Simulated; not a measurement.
## Where La_Ga puts its levels in the gap of GaN (F-43m)

Charge states of La_Ga in GaN (F-43m), set against the band edges. Model: a cell of 54 host atoms with 1 Ga taken out and 1 La put in.

Method: place-levels on r2SCAN runs: charge-transition levels and formation energies with image-charge correction and potential alignment at the atomic sites; PAW set soft_1.

## 1. Starting point

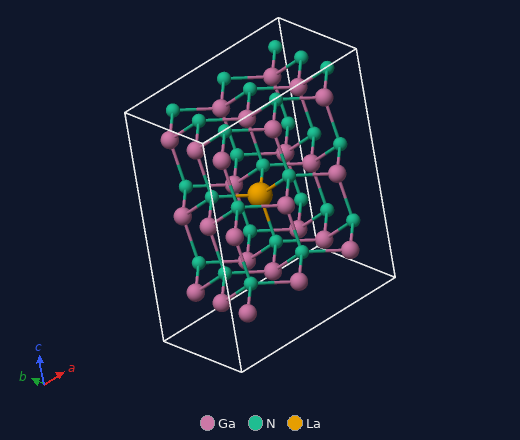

The cell as given, slightly off an axis (gallium pink, nitrogen teal, lanthanum orange).

The cell holds 54 atoms: 26 Ga, 27 N and 1 La. Cell: a = 9.542 Å, b = 9.542 Å, c = 9.542 Å, α = 60.0°, β = 60.0°, γ = 60.0°. It derives from GaN (space group F-43m). Nearest the centre at fractional (0.333, 0.667, 0.667): La35 at 0.00 Å, N30 at 1.95 Å, N18 at 1.95 Å, N34 at 1.95 Å, N36 at 1.95 Å, Ga33 at 3.18 Å, Ga17 at 3.18 Å, Ga29 at 3.18 Å.

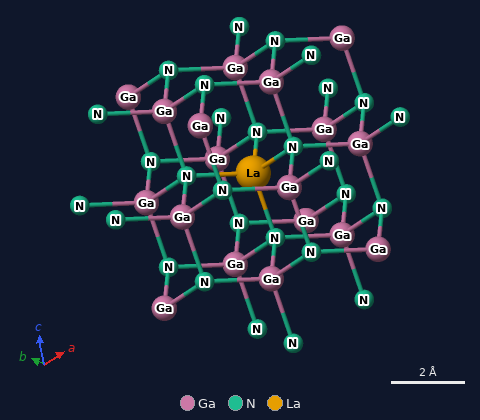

The atoms within 5 Å of the centre.

As a file:

```xyz
54
Lattice="0.0000 6.7473 6.7473 6.7473 0.0000 6.7473 6.7473 6.7473 0.0000" Properties=species:S:1:pos:R:3 pbc="T T T"
Ga    0.0000    0.0000    0.0000
N     1.1245    1.1245    1.1245
Ga    2.2491    2.2491    0.0000
N     3.3736    3.3736    1.1245
Ga    4.4982    4.4982    0.0000
N     5.6227    5.6227    1.1245
Ga    2.2491    0.0000    2.2491
N     3.3736    1.1245    3.3736
Ga    4.4982    2.2491    2.2491
N     5.6227    3.3736    3.3736
Ga    6.7473    4.4982    2.2491
N     7.8718    5.6227    3.3736
Ga    4.4982    0.0000    4.4982
N     5.6227    1.1245    5.6227
Ga    6.7473    2.2491    4.4982
N     7.8718    3.3736    5.6227
Ga    8.9964    4.4982    4.4982
N    10.1209    5.6227    5.6227
Ga    0.0000    2.2491    2.2491
N     1.1245    3.3736    3.3736
Ga    2.2491    4.4982    2.2491
N     3.3736    5.6227    3.3736
Ga    4.4982    6.7473    2.2491
N     5.6227    7.8718    3.3736
Ga    2.2491    2.2491    4.4982
N     3.3736    3.3736    5.6227
Ga    4.4982    4.4982    4.4982
N     5.6227    5.6227    5.6227
Ga    6.7473    6.7473    4.4982
N     7.8718    7.8718    5.6227
Ga    4.4982    2.2491    6.7473
N     5.6227    3.3736    7.8718
Ga    6.7473    4.4982    6.7473
N     7.8718    5.6227    7.8718
La    8.9964    6.7473    6.7473
N    10.1209    7.8718    7.8718
Ga    0.0000    4.4982    4.4982
N     1.1245    5.6227    5.6227
Ga    2.2491    6.7473    4.4982
N     3.3736    7.8718    5.6227
Ga    4.4982    8.9964    4.4982
N     5.6227   10.1209    5.6227
Ga    2.2491    4.4982    6.7473
N     3.3736    5.6227    7.8718
Ga    4.4982    6.7473    6.7473
N     5.6227    7.8718    7.8718
Ga    6.7473    8.9964    6.7473
N     7.8718   10.1209    7.8718
Ga    4.4982    4.4982    8.9964
N     5.6227    5.6227   10.1209
Ga    6.7473    6.7473    8.9964
N     7.8718    7.8718   10.1209
Ga    8.9964    8.9964    8.9964
N    10.1209   10.1209   10.1209
```

Known beforehand: the electronic dielectric constant, 6.00, and the static one, 10.56, computed on the host (DFPT, PBEsol, on the r2SCAN cell), and a cell off the functional's own equilibrium shifts the ionic part.

The cell's shortest repeat is 9.5 Å.

## 2. Charge states

Levels follow from differences of total energies between charge states, each relaxed by itself.

Random displacements of about 0.05 Å break the site symmetry at the start, so that the relaxation can reach a distorted minimum if there is one. Forces are taken on a 2×2×2 shifted mesh. The cell holds 1 electron more than the neutral one, with a uniform background that keeps it neutral on the whole. The electron count is odd, so at least one spin is unpaired; this run locks the moment at 1 μB.

The sampling was tested on the host first: at the k-points planned (1x1x1 shifted 0.25 0.25 0.25) its energy lies 0.067 eV an atom from the dense-mesh value, so the final energies take a denser sampling.

One of the inputs; charge, spin and start change from state to state.

qm1_M1.relax/input.yaml reads:

```yaml
crystal:
  lattice:
    - [0.0, 6.74729083, 6.74729083]
    - [6.74729083, 0.0, 6.74729083]
    - [6.74729083, 6.74729083, 0.0]
  atoms:
    - { symbol: Ga, position: [0.0, 0.0, 0.0] }
    - { symbol: "N", position: [0.08333333, 0.08333333, 0.08333333] }
    - { symbol: Ga, position: [0.0, 0.0, 0.33333333] }
    - { symbol: "N", position: [0.08333333, 0.08333333, 0.41666667] }
    - { symbol: Ga, position: [0.0, 0.0, 0.66666667] }
    - { symbol: "N", position: [0.08333333, 0.08333333, 0.75] }
    - { symbol: Ga, position: [0.0, 0.33333333, 0.0] }
    - { symbol: "N", position: [0.08333333, 0.41666667, 0.08333333] }
    - { symbol: Ga, position: [0.0, 0.33333333, 0.33333333] }
    - { symbol: "N", position: [0.08333333, 0.41666667, 0.41666667] }
    - { symbol: Ga, position: [0.0, 0.33333333, 0.66666667] }
    - { symbol: "N", position: [0.08333333, 0.41666667, 0.75] }
    - { symbol: Ga, position: [0.0, 0.66666667, 0.0] }
    - { symbol: "N", position: [0.08333333, 0.75, 0.08333333] }
    - { symbol: Ga, position: [0.0, 0.66666667, 0.33333333] }
    - { symbol: "N", position: [0.08333333, 0.75, 0.41666667] }
    - { symbol: Ga, position: [0.0, 0.66666667, 0.66666667] }
    - { symbol: "N", position: [0.08333333, 0.75, 0.75] }
    - { symbol: Ga, position: [0.33333333, 0.0, 0.0] }
    - { symbol: "N", position: [0.41666667, 0.08333333, 0.08333333] }
    - { symbol: Ga, position: [0.33333333, 0.0, 0.33333333] }
    - { symbol: "N", position: [0.41666667, 0.08333333, 0.41666667] }
    - { symbol: Ga, position: [0.33333333, 0.0, 0.66666667] }
    - { symbol: "N", position: [0.41666667, 0.08333333, 0.75] }
    - { symbol: Ga, position: [0.33333333, 0.33333333, 0.0] }
    - { symbol: "N", position: [0.41666667, 0.41666667, 0.08333333] }
    - { symbol: Ga, position: [0.33333333, 0.33333333, 0.33333333] }
    - { symbol: "N", position: [0.41666667, 0.41666667, 0.41666667] }
    - { symbol: Ga, position: [0.33333333, 0.33333333, 0.66666667] }
    - { symbol: "N", position: [0.41666667, 0.41666667, 0.75] }
    - { symbol: Ga, position: [0.33333333, 0.66666667, 0.0] }
    - { symbol: "N", position: [0.41666667, 0.75, 0.08333333] }
    - { symbol: Ga, position: [0.33333333, 0.66666667, 0.33333333] }
    - { symbol: "N", position: [0.41666667, 0.75, 0.41666667] }
    - { symbol: La, position: [0.33333333, 0.66666667, 0.66666667] }
    - { symbol: "N", position: [0.41666667, 0.75, 0.75] }
    - { symbol: Ga, position: [0.66666667, 0.0, 0.0] }
    - { symbol: "N", position: [0.75, 0.08333333, 0.08333333] }
    - { symbol: Ga, position: [0.66666667, 0.0, 0.33333333] }
    - { symbol: "N", position: [0.75, 0.08333333, 0.41666667] }
    - { symbol: Ga, position: [0.66666667, 0.0, 0.66666667] }
    - { symbol: "N", position: [0.75, 0.08333333, 0.75] }
    - { symbol: Ga, position: [0.66666667, 0.33333333, 0.0] }
    - { symbol: "N", position: [0.75, 0.41666667, 0.08333333] }
    - { symbol: Ga, position: [0.66666667, 0.33333333, 0.33333333] }
    - { symbol: "N", position: [0.75, 0.41666667, 0.41666667] }
    - { symbol: Ga, position: [0.66666667, 0.33333333, 0.66666667] }
    - { symbol: "N", position: [0.75, 0.41666667, 0.75] }
    - { symbol: Ga, position: [0.66666667, 0.66666667, 0.0] }
    - { symbol: "N", position: [0.75, 0.75, 0.08333333] }
    - { symbol: Ga, position: [0.66666667, 0.66666667, 0.33333333] }
    - { symbol: "N", position: [0.75, 0.75, 0.41666667] }
    - { symbol: Ga, position: [0.66666667, 0.66666667, 0.66666667] }
    - { symbol: "N", position: [0.75, 0.75, 0.75] }
  host:
    repeats: [3, 3, 3]
    atoms:
      - { symbol: Ga, position: [0.0, 0.0, 0.0] }
      - { symbol: "N", position: [0.25, 0.25, 0.25] }
total_charge: -1
basis:
  ecutwfc: 500
  xc_grid: 2
hamiltonian:
  xc: r2scan
  pseudopotentials: { kind: paw, paw: { folder: soft_1 } }
kpoints:
  mp_grid: { grid: [2, 2, 2], shift: [0.5, 0.5, 0.5] }
magnetization:
  spin_polarized: true
  initial_magnetization: 1
  spin_locking: { lock_magnetization: hard }
scf:
  occupations: { method: fixed }
  max_iter: 100
output:
  forces: true
  charged_corrections:
    epsilon: 6.0
    static_epsilon: 10.56
    defect_position: [0.333333, 0.666667, 0.666667]
relax:
  f_tol: 0.02
  max_steps: 80
  random_displacement: { amplitude: 0.05, seed: 2884 }
checkpoint:
  write: "../qm1_M1.relax.run"
  compress: false
  write_wavefunctions: true
  write_every: 100000
```

The run is started by

```console
$ dft run input.yaml --threads 4 --pin off --max-ram 7536MiB --backend cpu --events-out ev --progress --plain --runs-dir out
```

The run of this state that the levels use, under r2SCAN:

qm1_M1.point/input.yaml reads:

```yaml
crystal:
  checkpoint: "../qm1_M1.relax.run"
  host: checkpoint
total_charge: -1
basis:
  ecutwfc: 500
  xc_grid: 2
hamiltonian:
  xc: r2scan
  pseudopotentials: { kind: paw, paw: { folder: soft_1 } }
kpoints:
  mp_grid: { grid: [2, 2, 2], shift: [0.5, 0.5, 0.5] }
magnetization:
  spin_polarized: true
  initial_magnetization: 1
  spin_locking: { lock_magnetization: hard }
scf:
  occupations: { method: fixed }
  max_iter: 100
output:
  forces: true
  eigenvalues: true
  charged_corrections:
    epsilon: 6.0
    static_epsilon: 10.56
    defect_position: [0.333333, 0.666667, 0.666667]
  eigenstates: { localisation: true }
  populations: true
  efg: {}
  band_densities: [{ bands: [v1, v1] }, { bands: [c1, c1] }]
  write_density: true
  write_potential: true
  volumetric_format: npy
  elf: true
checkpoint:
  read: "../qm1_M1.relax.run"
  write: "../qm1_M1.point.run"
  compress: false
  write_wavefunctions: false
  write_every: 100000
```

Relaxations under r2SCAN at a 2×2×2 shifted mesh; times on 4 threads of AMD EPYC 9R14 (Zen 4), shared host:

| charge | moment (μB) | occupations | outcome | steps | largest displacement against the far atoms (Å) | time |
| --- | --- | --- | --- | --- | --- | --- |
| −1 | 1 | fixed | converged | 5 | 0.31 | 6.5 min |
| 0 | 0 | fixed | converged | 5 | 0.31 | 3 min |
| +1 | 1 | fixed | converged | 7 | 0.52 | 10 min |

Single points under r2SCAN at a 2×2×2 shifted mesh; times on 4 threads of AMD EPYC 9R14 (Zen 4), shared host:

```csv
charge,moment (μB),occupations,outcome,time
−1,1,fixed,converged,69 s
0,0,fixed,converged,31 s
+1,1,fixed,converged,78 s
```

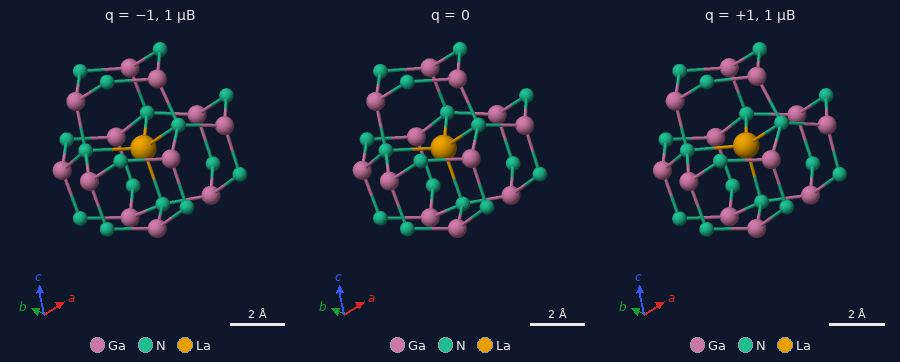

The structures near the centre after relaxation with r2SCAN, by charge.

Distances (Å) from La35 to the nearest atoms after relaxation with r2SCAN:

| charge | moment (μB) | 1. | 2. | 3. | 4. | 5. | 6. |
| --- | --- | --- | --- | --- | --- | --- | --- |
| −1 | 1 | N 2.26 | N 2.26 | N 2.26 | N 2.26 | Ga 3.23 | Ga 3.23 |
| 0 | 0 | N 2.26 | N 2.26 | N 2.26 | N 2.26 | Ga 3.24 | Ga 3.24 |
| +1 | 1 | N 2.25 | N 2.25 | N 2.26 | N 2.26 | Ga 3.15 | Ga 3.16 |

## 3. place-levels, r2SCAN

A charged cell interacts with its images and the background, and its potential has another zero than the host's. place-levels removes the first by a point-charge model, screened by the static dielectric constant since the ions have relaxed around the charge, and the second by comparing potentials at atoms far from the defect.

The host is a run of the defect-free crystal in the same cutoffs, grids and k-points, so that basis and sampling errors cancel in part in the differences. The host is run in a cell of 2 atoms on a matching mesh. Its band edges are searched through the zone by a band path, so the gap is smaller than, or equal to, that on the mesh. Chemical potentials are energies per atom of Ga (alpha-Ga (Cmce)) and La (dhcp), run with the same functional and cutoff.

levels.point.yaml reads:

```yaml
host:
  run: host.point.run
states: [qm1_M1.point.run, q0.point.run, qp1_M1.point.run]
geometry_from:
  qm1_M1.point.run: qm1_M1.relax.run
  q0.point.run: q0.relax.run
  qp1_M1.point.run: qp1_M1.relax.run
  host.point.run: host.relax.run
chemical_potentials:
  Ga:
    energy: -3790.270342
    dataset: <sha256 of the dataset>
  La:
    energy: -6264.872275
    dataset: "<sha256 of the dataset>"
epsilon: 6.0
static_epsilon: 10.56
vertical:
  - { from: qm1_M1.point.run, to: qm1_M1.point_neutral.run }
  - { from: qp1_M1.point.run, to: qp1_M1.point_neutral.run }
```

The run is started by

```console
$ dft place-levels levels.point.yaml -- --threads 4 --pin off --max-ram 7536MiB
```

Numbers of over 12 decimals in the logs are rounded to 6 here.

Output:

```text
[... repeated set-up lines and file paths are left out, and long positions are rounded to six places ...]
(+1/0) 0.059 eV above the valence edge, 2.109 eV under the conduction edge
(0/-1) 2.202 eV above the valence edge (+3.624 eV without the band-filling correction), in the conduction band
formation energy of charge +1: +1.266 eV with the Fermi level at the valence edge
formation energy of charge 0: +1.325 eV with the Fermi level at the valence edge
formation energy of charge -1: +3.527 eV with the Fermi level at the valence edge
vertical -1 to 0: no energy, since no alignment is typed
  the change from vertical[0].from (qm1_M1.point.run) to vertical[0].to (qm1_M1.point_neutral.run): by its potential at epsilon 6 it stands at 0.198 0.531 0.531, with an rms radius of about 4.2 Å (2.4 2.4 2.4 Å across the planes of the cell's vectors); [...]
vertical +1 to 0: no energy, since no alignment is typed
  the change from vertical[1].from (qp1_M1.point.run) to vertical[1].to (qp1_M1.point_neutral.run): by its potential at epsilon 6 it stands at 0.418 0.492 0.752, with an rms radius of about 2.3 Å (0.6 2.2 0.6 Å across the planes of the cell's vectors); [...]
  edges by r2scan, gap 2.168 eV; the host is sampled to repeats of 19.08 Å
  the defect's cells are sampled to repeats of 19.08 Å, like sampling
  charge +1: -115244.9441 eV with its correction of +0.601 eV, at epsilon 10.56, aligned at sites: +0.3697 eV, mean over 19 atomic sites at or beyond 4.77 Å from the defect at [0.3333, 0.6667, 0.6667], with +0.000000 for the charge's moments and without [...]
  charge 0: +0.000 eV for its dipole among its images, +0.000 omitted
  charge -1: -115222.3612 eV with its correction of -0.266 eV, at epsilon 10.56, aligned at sites: +0.4980 eV, mean over 19 atomic sites at or beyond 4.77 Å from the defect at [0.3333, 0.6667, 0.6667], with +0.000000 for the charge's moments and without [...]
  of states[2] (qp1_M1.point.run): it parts from the run at its places by a charge that spreads by about 2.2 Å along one vector (1.3 Å or more is wide), by its potential at epsilon 6, taken for that of held ions (one typed too small widens it), where the cell [...]
  of states[1] (q0.point.run): its alignment with the host at atomic sites is doubtful: the mean over the far sites moves by +0.2115 eV from their farther parts to their nearer, more than 0.05 eV. [...]
  of states[0] (qm1_M1.point.run): it parts from the run at its places by a charge that spreads by about 2.4 Å along one vector (1.3 Å or more is wide), by its potential at epsilon 6, taken for that of held ions (one typed too small widens it), where the cell [...]
  of vertical[0].from (qm1_M1.point.run): stability_check_not_made; [...]
  of vertical[1].from (qp1_M1.point.run): stability_check_not_made; [...]
```

The job ended after 0.39 s (4 threads of AMD EPYC 9R14 (Zen 4), shared host).

Levels between the charges placed, in eV above the valence top:

|  | gap (eV) | (+1/0) | (0/−1) |
| --- | --- | --- | --- |
| r2SCAN | 2.17 | 0.06 | 2.20 |

Corrections by state:

| charge | moment (μB) | image terms and alignment (eV) | band filling (eV) | ε used | over the lowest of its charge, as the program ranks them, band filling apart (eV) |
| --- | --- | --- | --- | --- | --- |
| +1 | 1.0 | 0.601 | - | 10.56 | 0.000 |
| 0 | 0.0 | 0.000 | - | - | 0.000 |
| −1 | 1.0 | -0.266 | -1.422 | 10.56 | 0.000 |

The charged structures listed were also run neutral, and place-levels reads from each pair, by the potential or the spins, how wide the charge is by which they differ; that can be the carrier of either run.

| charge | rms radius (Å) | spread where it is widest against the cell (Å) | wide from (Å) | reading |
| --- | --- | --- | --- | --- |
| +1 | 2.3 | 2.16 | 1.35 | wide |
| −1 | 4.2 | 2.41 | 1.35 | wide |

The neutral runs of these pairs need not share the spin of the lowest neutral state, and very wide values only mean spread over the cell.

From the program's caveats on the states, each cut to its opening words:

- charge +1 (1 μB): it parts from the run at its places by a charge that spreads by about 2.2 Å along one vector (1.3 Å or more is wide), by its potential at epsilon 6, taken for [...]
- charge +1 (1 μB): its alignment with the host at atomic sites is doubtful: the mean over the far sites moves by +0.0588 eV from their farther parts to their nearer, more than [...]
- charge +1 (1 μB), −1 (1 μB): flagged: stability check not made
- charge 0: its alignment with the host at atomic sites is doubtful: the mean over the far sites moves by +0.2115 eV from their farther parts to their nearer, more than [...]
- charge −1 (1 μB): it parts from the run at its places by a charge that spreads by about 2.4 Å along one vector (1.3 Å or more is wide), by its potential at epsilon 6, taken for [...]
- charge −1 (1 μB): a band-filling correction moves a carrier to the host's band edge, which changes its energy by -1.422 eV
- charge −1 (1 μB): its alignment with the host at atomic sites is doubtful: the mean over the far sites moves by +0.1526 eV from their farther parts to their nearer, more than [...]

Formation energies (eV), elemental references (Δμ(Ga) = 0.00 eV, Δμ(La) = 0.00 eV):

```csv
charge,Fermi level at the valence top,at the conduction bottom
+1,1.27,3.43
0,1.33,1.33
−1,3.53,1.36
```

## 4. Summary of results

| Property | Result |
| --- | --- |
| gap of the host | 2.17 eV (r2SCAN) |
| level (plus 1/0) | 0.06 eV above the valence top |
| level (0/minus 1) | 2.20 eV above the valence top, past the conduction bottom (3.62 eV above the valence top without the band-filling term) |
| lowest of the charges placed, just above the valence top (0.02 eV) | +1 |
| lowest of the charges placed, just below the conduction bottom (0.02 eV) | 0 |
| lowest formation energy at mid-gap of the charges run, elemental references | 1.33 eV |

Of the charges placed (−1, 0 and +1), the lowest changes at 0.06 eV (+1/0) above the valence top, in a gap of 2.17 eV. (+1/0) lies nearer to a band edge than the share of the finite-size correction in it (0.60 eV), and that correction holds for a localised charge alone. (+1/0) lies 0.06 eV from a band edge, less than the doubt on such levels. Charges above +1 were not placed, so these runs say nothing of levels that involve them. States placed: +1 at 1 μB; 0 at 0 μB; −1 at 1 μB. Other spin states or structures, where not listed, weren't placed. The program finds carriers beyond a band edge of the host and adds a band-filling term at charge −1 (-1.42 eV); steps to such a charge show no bound level, and a defect level inside a band would be read the same way. La is taken at its element; compounds, which aren't counted here, bound the chemical potentials and would shift these formation energies. The program doubts the alignment of potentials for at least one state, a sign that the cell is small. Limits: r2SCAN makes the gap too small and tends to spread out bound carriers; where a gas molecule sets a chemical potential or the host's formation energy, its binding is uncorrected; spin–orbit coupling, which can matter with heavy atoms, is left out.

[Logs are printed without paths, hosts, clocks, repeated set-up lines and the standing remarks that a program may print on its own settings, such as how far it seeks lower states.]

[Hosts, paths, dates, database ids (printed as entryN), source tags and the programs' standing remarks are cut or masked in the printed files.]

[Where a table of states has a column of steps, it counts the stored structures, which are thinned; the runs took as many ionic steps or more.]

[A defect's name tells the site on which it was built; relaxed atoms can leave that site.]

[For some hosts the program warned that the k-mesh of the response run may be too coarse for force constants and the static dielectric constant; such warnings are not shown here.]
